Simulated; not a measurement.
## Run report: InSe, geometry relaxation (part 1 of 2)

System: InSe (C2/m, 4 atoms in the cell).
Method: DFT, PBEsol, PAW with the program's default frozen-core files, scalar-relativistic, no spin polarisation.

The structure derives from an entry of the Crystallography Open Database. It belongs to a series of runs on one base structure; here: cell and atoms relaxed, PAW files. Figures and captions count atoms from 1; the log counts them from 0 in places.

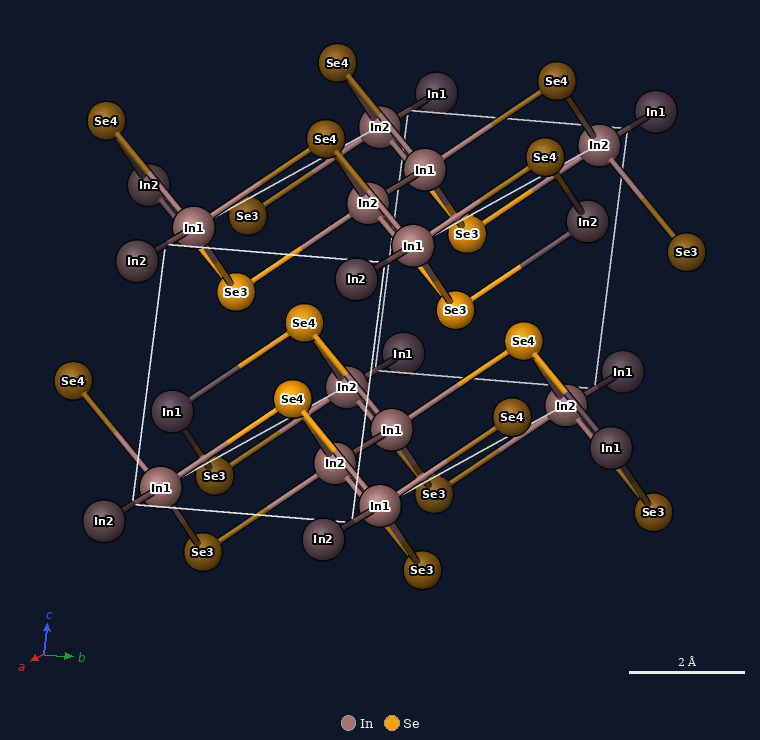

The input geometry (ball-and-stick view of the cell 2 times as large as that of the calculation, set on its symmetry axes, seen slightly off an axis; neighbours outside the cell are drawn fainter; atoms are numbered from 1 in the order of the input). Near neighbours in the crystal (not all of them lie inside the picture): In has 1 In at 2.74 Å and 3 Se at 2.58 to 2.78 Å; Se has 3 In at 2.58 to 2.78 Å.

## Summary

```tsv
quantity	value
outcome	converged
space group (tolerance 0.01 Å)	C2/m (12)
electrons treated	58
free energy	−21901.1135 eV
Fermi energy	8.956 eV
pressure	−0.01 GPa
final volume	103.13 Å³
largest force (length of the vector) at the end	0.002 eV/Å
final cell	a = 6.224 Å, b = 6.224 Å, c = 4.563 Å, α = 109.46°, β = 109.46°, γ = 38.57°
hardware	1 thread of AMD EPYC (Zen 3), 32 GiB of memory available, shared host
wall time	2.3 min
peak memory	0.61 GiB
```

## The input
```yaml
crystal:
  lattice:
    - [5.8679031274, -2.055, 0.0]
    - [5.8679031274, 2.055, 0.0]
    - [-1.5994149714, 0.0, 4.3236525935]
  atoms:
    - { symbol: In, position: [0.884, 0.884, 0.005] }
    - { symbol: In, position: [0.116, 0.116, 0.995] }
    - { symbol: Se, position: [0.66, 0.66, 0.642] }
    - { symbol: Se, position: [0.34, 0.34, 0.358] }
kpoints:
  mp_grid: { grid: [7, 7, 6] }
scf:
  occupations: { method: fermi_dirac, width: 0.02 }
hamiltonian:
  xc: pbesol
  pseudopotentials: { kind: paw }
output:
  forces: true
  stress: true
relax:
  f_tol: 0.005
  max_steps: 50
  cell: {}
```

Command:
```bash
dft run input.yaml --threads 1 --pin off --max-ram 3072MiB --backend cpu --events-out ev --progress --plain --runs-dir out
```

## What the program printed
```
Engine: dft, x86_64-unknown-linux-gnu
Pseudopotentials: kind: paw
Pseudopotential: In, paw, valence charge 13, recommended cutoff 420 eV (normal), In.paw
Pseudopotential: Se, paw, valence charge 16, recommended cutoff 420 eV (normal), Se.paw
Functional definition: PBEsol
  exchange = pbesol_x
  correlation = pbesol_c
Crystal: 4 atoms, lattice volume = 104.274 Å³
Basis set: ecut = 420 eV, 2043 PW (Γ), exchange–correlation on 90×90×64 points (8 copies of the dense FFT grid, shifted against one another)
Bands: 35, of which v1, the nominal top of the filled ones, is band 29 counted from 1 (28 counted from 0)
Symmetry: 4 space group operations
Space group: C2/m (ITA 12), of the structure as read, at distance tolerance 4.7e-5 Å
k-points: 88 of 294
Non-local potential: In, projectors of the file, l = 0: 2, l = 1: 2, l = 2: 2, l = 3: 2
Non-local potential: Se, projectors of the file, l = 0: 2, l = 1: 2, l = 2: 3, l = 3: 1
PAW form: soft (Blöchl's): semilocal exchange-correlation on the pseudo side does not see the compensation charge
PAW frozen core: In, regenerated for the run's functional, and the local potential with it (the file was generated under x = pbe(κ = 0.804, μ = 0.2195149727645171), c = pbe(β = 0.06672455060314922))
PAW frozen core: Se, regenerated for the run's functional, and the local potential with it (the file was generated under x = pbe(κ = 0.804, μ = 0.2195149727645171), c = pbe(β = 0.06672455060314922))
PAW one-centre angular grid: In, 590 points (default); XC on 64 Gauss nodes
PAW one-centre angular grid: Se, 590 points (default); XC on 64 Gauss nodes
Initial density: superposition of atomic densities (neutral atoms: chi_scale 0, normalization atom), corrected by the library's trained network
Initial wavefunctions: pseudopotential atomic-orbital guess
Functional: x = pbesol(κ = 0.804, μ = 0.12345679012345678), c = pbesol(β = 0.046)
SCF iter   1: F=—  HF=-21901.021645 eV  |F-HF|=—  |Δ(HF+E_count)|=         —  Δρ=3.63e-3  dr2=1.86e-2  ethr=1.77e-3  ⟨swp⟩=7.2  Hψ=13118  notcnv=0
preconditioner: auto → Resta (q_TF=auto, 2.474 Å⁻¹)  ε∞=3.6  [insulator: Δε(μ)=0.870 eV  Ē_g=13.897 eV  σ=0.020 eV  W_gap=1.00  n_scr=32 (ndim 8)  ℏωp=22.4 eV  f_vac=0.015  D(μ)=0.00/eV (n_scr^D=0)  ε∞_Penn≈3.6]
SCF iter   2: F=—  HF=-21901.015077 eV  |F-HF|=—  |Δ(HF+E_count)|=   6.57e-3  Δρ=1.47e-3  dr2=2.60e-3  ethr=3.21e-5  ⟨swp⟩=3.0  Hψ=6530  notcnv=0  defer=143
SCF iter   3: F=—  HF=-21901.014567 eV  |F-HF|=—  |Δ(HF+E_count)|=   5.10e-4  Δρ=4.20e-4  dr2=2.16e-4  ethr=4.48e-6  ⟨swp⟩=2.0  Hψ=4954  notcnv=0  defer=143
SCF iter   4: F=—  HF=-21901.014594 eV  |F-HF|=—  |Δ(HF+E_count)|=   2.72e-5  Δρ=1.59e-4  dr2=2.88e-5  ethr=3.73e-7  ⟨swp⟩=2.0  Hψ=3521  notcnv=0  defer=143
SCF iter   5: F=—  HF=-21901.014601 eV  |F-HF|=—  |Δ(HF+E_count)|=   6.84e-6  Δρ=3.02e-5  dr2=1.24e-6  ethr=4.97e-8  ⟨swp⟩=3.0  Hψ=5479  notcnv=0  defer=143
SCF iter   6: F=-21901.014602 eV  HF=-21901.014602 eV  |F-HF|=2.31e-9  |Δ(HF+E_count)|=   7.76e-7  Δρ=7.75e-6  dr2=8.82e-8  ethr=1.72e-10  ⟨swp⟩=3.0  Hψ=12449  notcnv=0
SCF 1 converged in 6 iterations: F = -21901.014602 eV  dr2 = 8.82e-8
  greatest PAW one-centre occupation: 1.000 electrons in one spin orbital (limit 2), on the Se atom at site 3 (counted from 0), in its partial waves of l = 2
relax step   1: F+E_penalty+E_count = -21901.01460162 eV  Δ(F+E_penalty+E_count) = +0.000e0 eV  max|allowed force component| = 6.953e-1 eV/Å  Δτ_max = 0.0000 Å  P = -0.154 GPa  Ω = 104.274 Å³  (6 SCF iters, dr2 threshold 1.00e-7 eV, accepted)
Crystal: 4 atoms, lattice volume = 102.210 Å³
Basis set: ecut = 420 eV, 2007 PW (Γ), exchange–correlation on 90×90×64 points (8 copies of the dense FFT grid, shifted against one another)
Initial density: handed on by an earlier stage of this run
Initial wavefunctions: those handed on with the density
iter 1 solved again at ethr=2.42e-4 eV; its pass at ethr=3.10e-3 eV (dr2=1.40e-1 eV) is discarded
SCF iter   1: F=—  HF=-21901.053698 eV  |F-HF|=—  |Δ(HF+E_count)|=         —  Δρ=1.29e-2  dr2=1.41e-1  ethr=2.42e-4  ⟨swp⟩=1.4  Hψ=15601  notcnv=0
preconditioner: auto → Resta (q_TF=auto, 2.482 Å⁻¹)  ε∞=3.6  [insulator: Δε(μ)=0.468 eV  Ē_g=14.028 eV  σ=0.020 eV  W_gap=1.00  n_scr=32 (ndim 8)  ℏωp=22.6 eV  f_vac=0.007  D(μ)=0.00/eV (n_scr^D=0)  ε∞_Penn≈3.6]
SCF iter   2: F=—  HF=-21901.009470 eV  |F-HF|=—  |Δ(HF+E_count)|=   4.42e-2  Δρ=5.57e-3  dr2=2.03e-2  ethr=2.42e-4  ⟨swp⟩=3.6  Hψ=6254  notcnv=0
SCF iter   3: F=—  HF=-21901.004149 eV  |F-HF|=—  |Δ(HF+E_count)|=   5.32e-3  Δρ=1.14e-3  dr2=1.06e-3  ethr=3.51e-5  ⟨swp⟩=3.0  Hψ=6556  notcnv=0
SCF iter   4: F=—  HF=-21901.004485 eV  |F-HF|=—  |Δ(HF+E_count)|=   3.36e-4  Δρ=2.66e-4  dr2=7.48e-5  ethr=1.82e-6  ⟨swp⟩=2.0  Hψ=6160  notcnv=0
SCF iter   5: F=—  HF=-21901.004468 eV  |F-HF|=—  |Δ(HF+E_count)|=   1.73e-5  Δρ=7.20e-5  dr2=6.63e-6  ethr=1.29e-7  ⟨swp⟩=2.0  Hψ=5632  notcnv=0
SCF iter   6: F=—  HF=-21901.004466 eV  |F-HF|=—  |Δ(HF+E_count)|=   1.70e-6  Δρ=2.65e-5  dr2=9.40e-7  ethr=1.14e-8  ⟨swp⟩=2.0  Hψ=5632  notcnv=0
SCF iter   7: F=-21901.004467 eV  HF=-21901.004467 eV  |F-HF|=2.91e-8  |Δ(HF+E_count)|=   4.77e-7  Δρ=8.06e-6  dr2=7.14e-8  ethr=6.90e-10  ⟨swp⟩=4.1  Hψ=11077  notcnv=0
SCF 2 converged in 7 iterations: F = -21901.004467 eV  dr2 = 7.14e-8
relax step   2: F+E_penalty+E_count = -21901.00446653 eV  Δ(F+E_penalty+E_count) = +1.014e-2 eV  max|allowed force component| = 6.760e-1 eV/Å  Δτ_max = 0.1948 Å  P = +1.386 GPa  Ω = 102.210 Å³  energy of the carried Pulay correction = +4.123e-4 eV  (7 SCF iters, dr2 threshold 4.00e-7 eV, rejected (line search))
Crystal: 4 atoms, lattice volume = 103.346 Å³
Basis set: ecut = 420 eV, 2029 PW (Γ), exchange–correlation on 90×90×64 points (8 copies of the dense FFT grid, shifted against one another)
iter 1 solved again at ethr=1.01e-4 eV; its pass at ethr=3.10e-3 eV (dr2=5.87e-2 eV) is discarded
SCF iter   1: F=—  HF=-21901.125842 eV  |F-HF|=—  |Δ(HF+E_count)|=         —  Δρ=7.59e-3  dr2=5.68e-2  ethr=1.01e-4  ⟨swp⟩=2.0  Hψ=17419  notcnv=0
preconditioner: auto → Resta (q_TF=auto, 2.478 Å⁻¹)  ε∞=3.6  [insulator: Δε(μ)=0.684 eV  Ē_g=13.914 eV  σ=0.020 eV  W_gap=1.00  n_scr=32 (ndim 8)  ℏωp=22.5 eV  f_vac=0.010  D(μ)=0.00/eV (n_scr^D=0)  ε∞_Penn≈3.6]
SCF iter   2: F=—  HF=-21901.108166 eV  |F-HF|=—  |Δ(HF+E_count)|=   1.77e-2  Δρ=3.13e-3  dr2=7.12e-3  ethr=9.80e-5  ⟨swp⟩=4.0  Hψ=6566  notcnv=0
SCF iter   3: F=—  HF=-21901.106316 eV  |F-HF|=—  |Δ(HF+E_count)|=   1.85e-3  Δρ=6.39e-4  dr2=3.36e-4  ethr=1.23e-5  ⟨swp⟩=2.4  Hψ=6191  notcnv=0
SCF iter   4: F=—  HF=-21901.106472 eV  |F-HF|=—  |Δ(HF+E_count)|=   1.56e-4  Δρ=1.35e-4  dr2=1.80e-5  ethr=5.80e-7  ⟨swp⟩=2.0  Hψ=6140  notcnv=0
SCF iter   5: F=—  HF=-21901.106471 eV  |F-HF|=—  |Δ(HF+E_count)|=   1.35e-6  Δρ=2.60e-5  dr2=1.10e-6  ethr=3.11e-8  ⟨swp⟩=2.0  Hψ=4748  notcnv=0
SCF iter   6: F=—  HF=-21901.106469 eV  |F-HF|=—  |Δ(HF+E_count)|=   2.04e-6  Δρ=1.06e-5  dr2=1.37e-7  ethr=1.90e-9  ⟨swp⟩=2.0  Hψ=5632  notcnv=0
SCF iter   7: F=—  HF=-21901.106469 eV  |F-HF|=—  |Δ(HF+E_count)|=   1.20e-7  Δρ=4.37e-6  dr2=1.93e-8  ethr=2.36e-10  ⟨swp⟩=2.0  Hψ=5632  notcnv=0
SCF iter   8: F=—  HF=-21901.106469 eV  |F-HF|=—  |Δ(HF+E_count)|=   8.92e-9  Δρ=1.18e-6  dr2=1.59e-9  ethr=3.33e-11  ⟨swp⟩=3.0  Hψ=5632  notcnv=0
SCF iter   9: F=—  HF=-21901.106469 eV  |F-HF|=—  |Δ(HF+E_count)|=  5.64e-10  Δρ=3.32e-7  dr2=1.42e-10  ethr=2.75e-12  ⟨swp⟩=2.0  Hψ=4739  notcnv=0
SCF iter  10: F=-21901.106469 eV  HF=-21901.106469 eV  |F-HF|=3.64e-12  |Δ(HF+E_count)|=  9.09e-11  Δρ=1.04e-7  dr2=1.32e-11  ethr=1.00e-12  ⟨swp⟩=4.3  Hψ=11070  notcnv=0
SCF 3 converged in 10 iterations: F = -21901.106469 eV  dr2 = 1.32e-11
relax step   3: F+E_penalty+E_count = -21901.10646893 eV  Δ(F+E_penalty+E_count) = -9.187e-2 eV  max|allowed force component| = 1.463e-1 eV/Å  Δτ_max = 0.0845 Å  P = -0.087 GPa  Ω = 103.346 Å³  energy of the carried Pulay correction = +1.835e-4 eV  (10 SCF iters, accepted)
Crystal: 4 atoms, lattice volume = 102.286 Å³
Basis set: ecut = 420 eV, 2011 PW (Γ), exchange–correlation on 90×90×64 points (8 copies of the dense FFT grid, shifted against one another)
iter 1 solved again at ethr=5.16e-6 eV; its pass at ethr=3.10e-3 eV (dr2=2.99e-3 eV) is discarded
SCF iter   1: F=—  HF=-21901.112469 eV  |F-HF|=—  |Δ(HF+E_count)|=         —  Δρ=1.88e-3  dr2=2.85e-3  ethr=5.16e-6  ⟨swp⟩=2.4  Hψ=16368  notcnv=0
preconditioner: auto → Resta (q_TF=auto, 2.482 Å⁻¹)  ε∞=3.6  [insulator: Δε(μ)=0.678 eV  Ē_g=13.954 eV  σ=0.020 eV  W_gap=1.00  n_scr=32 (ndim 8)  ℏωp=22.6 eV  f_vac=0.007  D(μ)=0.00/eV (n_scr^D=0)  ε∞_Penn≈3.6]
SCF iter   2: F=—  HF=-21901.111555 eV  |F-HF|=—  |Δ(HF+E_count)|=   9.14e-4  Δρ=7.42e-4  dr2=3.25e-4  ethr=4.91e-6  ⟨swp⟩=2.0  Hψ=5280  notcnv=0
SCF iter   3: F=—  HF=-21901.111475 eV  |F-HF|=—  |Δ(HF+E_count)|=   7.99e-5  Δρ=1.65e-4  dr2=1.93e-5  ethr=5.60e-7  ⟨swp⟩=2.0  Hψ=5052  notcnv=0
SCF iter   4: F=—  HF=-21901.111482 eV  |F-HF|=—  |Δ(HF+E_count)|=   6.74e-6  Δρ=4.53e-5  dr2=2.62e-6  ethr=3.33e-8  ⟨swp⟩=2.0  Hψ=5632  notcnv=0
SCF iter   5: F=-21901.111480 eV  HF=-21901.111480 eV  |F-HF|=2.16e-8  |Δ(HF+E_count)|=   1.46e-6  Δρ=1.81e-5  dr2=3.13e-7  ethr=6.90e-10  ⟨swp⟩=5.0  Hψ=12649  notcnv=0
SCF 4 converged in 5 iterations: F = -21901.111480 eV  dr2 = 3.13e-7
relax step   4: F+E_penalty+E_count = -21901.11148041 eV  Δ(F+E_penalty+E_count) = -5.011e-3 eV  max|allowed force component| = 3.960e-2 eV/Å  Δτ_max = 0.0213 Å  P = +0.077 GPa  Ω = 102.286 Å³  energy of the carried Pulay correction = +3.967e-4 eV  (5 SCF iters, dr2 threshold 4.00e-7 eV, accepted)
Crystal: 4 atoms, lattice volume = 102.368 Å³
Basis set: ecut = 420 eV, 2015 PW (Γ), exchange–correlation on 90×90×64 points (8 copies of the dense FFT grid, shifted against one another)
iter 1 solved again at ethr=2.11e-6 eV; its pass at ethr=3.10e-3 eV (dr2=1.22e-3 eV) is discarded
SCF iter   1: F=—  HF=-21901.113278 eV  |F-HF|=—  |Δ(HF+E_count)|=         —  Δρ=1.02e-3  dr2=1.28e-3  ethr=2.11e-6  ⟨swp⟩=2.6  Hψ=15399  notcnv=0
preconditioner: auto → Resta (q_TF=auto, 2.482 Å⁻¹)  ε∞=3.6  [insulator: Δε(μ)=0.665 eV  Ē_g=13.948 eV  σ=0.020 eV  W_gap=1.00  n_scr=32 (ndim 8)  ℏωp=22.6 eV  f_vac=0.007  D(μ)=0.00/eV (n_scr^D=0)  ε∞_Penn≈3.6]
SCF iter   2: F=—  HF=-21901.112880 eV  |F-HF|=—  |Δ(HF+E_count)|=   3.98e-4  Δρ=3.60e-4  dr2=1.18e-4  ethr=2.11e-6  ⟨swp⟩=2.0  Hψ=5105  notcnv=0
SCF iter   3: F=—  HF=-21901.112845 eV  |F-HF|=—  |Δ(HF+E_count)|=   3.56e-5  Δρ=8.62e-5  dr2=5.91e-6  ethr=2.04e-7  ⟨swp⟩=2.0  Hψ=4699  notcnv=0
SCF iter   4: F=-21901.112846 eV  HF=-21901.112847 eV  |F-HF|=2.40e-7  |Δ(HF+E_count)|=   1.96e-6  Δρ=1.65e-5  dr2=3.25e-7  ethr=5.67e-10  ⟨swp⟩=3.0  Hψ=14171  notcnv=0
SCF 5 converged in 4 iterations: F = -21901.112846 eV  dr2 = 3.25e-7
relax step   5: F+E_penalty+E_count = -21901.11284634 eV  Δ(F+E_penalty+E_count) = -1.366e-3 eV  max|allowed force component| = 1.547e-2 eV/Å  Δτ_max = 0.0116 Å  P = +0.015 GPa  Ω = 102.368 Å³  energy of the carried Pulay correction = +3.802e-4 eV  (4 SCF iters, dr2 threshold 3.29e-7 eV, accepted)
Crystal: 4 atoms, lattice volume = 102.807 Å³
iter 1 solved again at ethr=3.63e-6 eV; its pass at ethr=3.10e-3 eV (dr2=2.10e-3 eV) is discarded
SCF iter   1: F=—  HF=-21901.114294 eV  |F-HF|=—  |Δ(HF+E_count)|=         —  Δρ=1.58e-3  dr2=2.06e-3  ethr=3.63e-6  ⟨swp⟩=2.2  Hψ=16841  notcnv=0
preconditioner: auto → Resta (q_TF=auto, 2.480 Å⁻¹)  ε∞=3.6  [insulator: Δε(μ)=0.725 eV  Ē_g=13.942 eV  σ=0.020 eV  W_gap=1.00  n_scr=32 (ndim 8)  ℏωp=22.6 eV  f_vac=0.007  D(μ)=0.00/eV (n_scr^D=0)  ε∞_Penn≈3.6]
SCF iter   2: F=—  HF=-21901.113618 eV  |F-HF|=—  |Δ(HF+E_count)|=   6.75e-4  Δρ=6.10e-4  dr2=2.30e-4  ethr=3.55e-6  ⟨swp⟩=2.0  Hψ=5236  notcnv=0
SCF iter   3: F=—  HF=-21901.113562 eV  |F-HF|=—  |Δ(HF+E_count)|=   5.60e-5  Δρ=1.40e-4  dr2=1.35e-5  ethr=3.97e-7  ⟨swp⟩=2.0  Hψ=4774  notcnv=0
SCF iter   4: F=—  HF=-21901.113565 eV  |F-HF|=—  |Δ(HF+E_count)|=   2.55e-6  Δρ=2.19e-5  dr2=5.43e-7  ethr=2.34e-8  ⟨swp⟩=2.0  Hψ=5632  notcnv=0
SCF iter   5: F=—  HF=-21901.113565 eV  |F-HF|=—  |Δ(HF+E_count)|=   1.64e-7  Δρ=7.66e-6  dr2=8.32e-8  ethr=9.37e-10  ⟨swp⟩=2.0  Hψ=5632  notcnv=0
SCF iter   6: F=-21901.113565 eV  HF=-21901.113565 eV  |F-HF|=4.28e-9  |Δ(HF+E_count)|=   3.35e-8  Δρ=2.60e-6  dr2=9.07e-9  ethr=2.58e-11  ⟨swp⟩=5.0  Hψ=11418  notcnv=0
SCF 6 converged in 6 iterations: F = -21901.113565 eV  dr2 = 9.07e-9
relax step   6: F+E_penalty+E_count = -21901.11356475 eV  Δ(F+E_penalty+E_count) = -7.184e-4 eV  max|allowed force component| = 1.440e-2 eV/Å  Δτ_max = 0.0216 Å  P = -0.039 GPa  Ω = 102.807 Å³  energy of the carried Pulay correction = +2.916e-4 eV  (6 SCF iters, dr2 threshold 1.49e-8 eV, accepted)
Crystal: 4 atoms, lattice volume = 102.941 Å³
Basis set: ecut = 420 eV, 2027 PW (Γ), exchange–correlation on 90×90×64 points (8 copies of the dense FFT grid, shifted against one another)
iter 1 solved again at ethr=1.07e-6 eV; its pass at ethr=3.10e-3 eV (dr2=6.21e-4 eV) is discarded
```
